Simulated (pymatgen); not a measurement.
# RbBaPS₄ seen with X-rays and with neutrons

RbBaPS₄ (space group Pnma, No. 62), a = 11.728 Å, b = 6.833 Å and c = 10.214 Å (computed by DFT). The two patterns below are simulations from the same structure, for Cu Kα radiation (1.5418 Å) and neutrons of 1.225 Å (without magnetic scattering). The axis d doesn’t depend on the wavelength, so lines of the same planes stand at the same place.

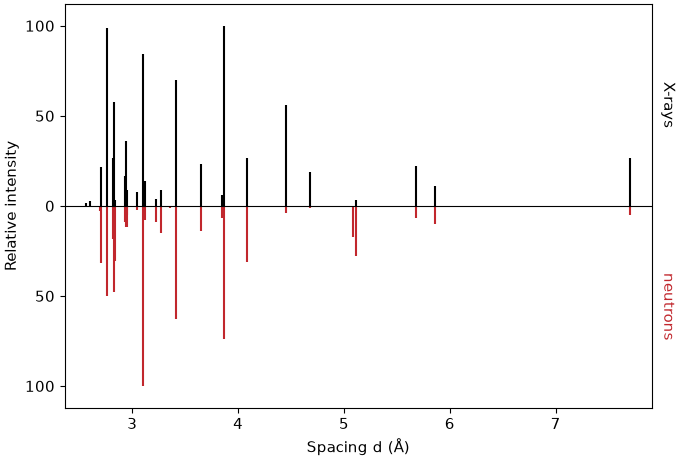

In the range that both cover, (112) (d = 3.862 Å) is the strongest line with X-rays and (302) (d = 3.104 Å) with neutrons. (221) goes from 3 % with X-rays to 31 % with neutrons. (210) goes from 56 % with X-rays to 4 % with neutrons. X-rays scatter from electrons, so Ba with 56 of them outweighs P with 15, and the atoms' scattering falls off towards small d. Neutrons scatter from nuclei, without such a fall-off, and with scattering lengths that have nothing to do with the number of electrons: 5.1 fm for Ba, 7.1 fm for Rb, 2.8 fm for S and 5.1 fm for P. The X-ray pattern was computed with the atoms at rest, the neutron pattern with B factors of 0.9 to 1.9 Å². Both patterns are scaled to their strongest line in the range shown; lines under about 1 % are missing. The structure is taken as given: this run doesn't tell whether it is the form that the compound takes at room conditions.

Wall times of the underlying runs (pymatgen, RbBaPS4), all on 1 thread of Arm Neoverse V1, shared host:

| run | wall time |
| --- | --- |
| X-ray powder pattern | 1.6 s |
| neutron powder pattern | 1.6 s |
